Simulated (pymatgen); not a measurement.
# Mg₂Ge: X-ray powder diffraction

Mg₂Ge is cubic, space group Fm3̄m (No. 225). This is a computed pattern, not a measured one: kinematic X-ray intensities for Cu Kα radiation (1.5418 Å) from 10° to 80°, with B factors of 1.2 to 1.7 Å² and neutral spherical atoms. Lines under 0.5 % of the strongest are left out. Each line is drawn as a peak 0.28° wide.

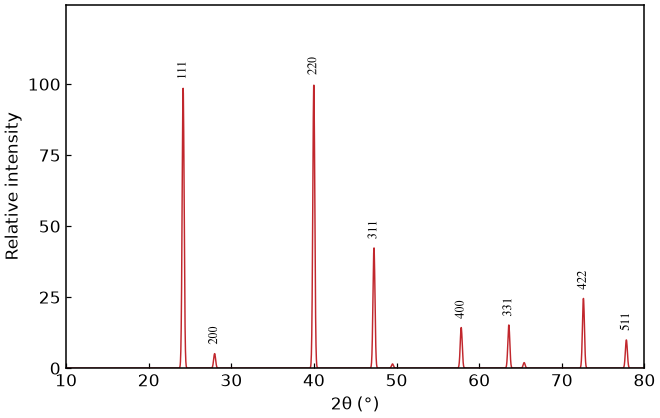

## Exercises

1. The line at 24.17° is (111). How long is the edge of the cubic cell?
2. Where would the line at 24.17° stand with Cr Kα radiation (2.291 Å)?
3. Which spacing of lattice planes gives the strongest line?
4. How many lines reach a fifth of the strongest?

## Answers

1. a = d√3 = 3.682 × 1.732 = 6.38 Å.
2. The spacing stays at 3.682 Å, so sin θ = 2.291 / (2 × 3.682) = 0.3111 and 2θ = 36.2°.
3. d = λ / (2 sin θ) = 1.5418 / (2 × sin 19.990°) = 2.255 Å; the planes are (220).
4. Four: at 24.2°, 40.0°, 47.3° and 72.6°.

Cost of the run (pymatgen, X-ray powder pattern, Mg2Ge): 1.9 s of wall time on 1 thread of Arm Neoverse V1, shared host.
